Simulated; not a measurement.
# Band structure of SrH₂O₂

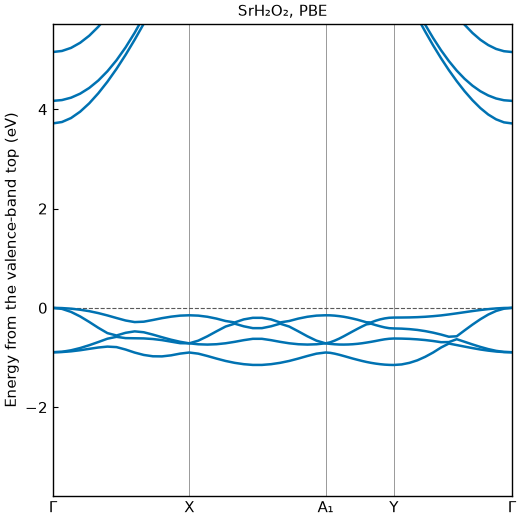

A single layer of SrH₂O₂ with a hexagonal cell, 4.3 Å from its lowest to its highest nuclei, with a = 3.912 Å in the plane. The plot shows bands computed with PBE (a plane-wave cutoff of 420 eV and 8 × 8 × 1 k-points). Zero is the top of the valence band.

Both band edges lie at Γ on this path. The smallest gap on the path, 3.71 eV, is a vertical one to within 0.01 eV. The top valence bands (4 of them) reach down to −1.2 eV. PBE as a rule gives too small a gap, so the measured one is probably larger.

| point | highest filled (eV) | lowest empty (eV) | difference (eV) |
| --- | --- | --- | --- |
| Γ | 0.00 | 3.71 | 3.71 |
| X | −0.15 | 7.15 | 7.30 |
| A₁ | −0.15 | 7.15 | 7.30 |
| Y | −0.20 | 6.54 | 6.73 |

Some of these levels lie outside the frame of the plot.

Cost of the run (SCF and bands, PBE, SrH2O2, 5 atoms, k-mesh 8×8×1, cutoff 420 eV): 3 s of wall time on 4 threads of Intel Xeon 6975P-C (Granite Rapids), shared host.
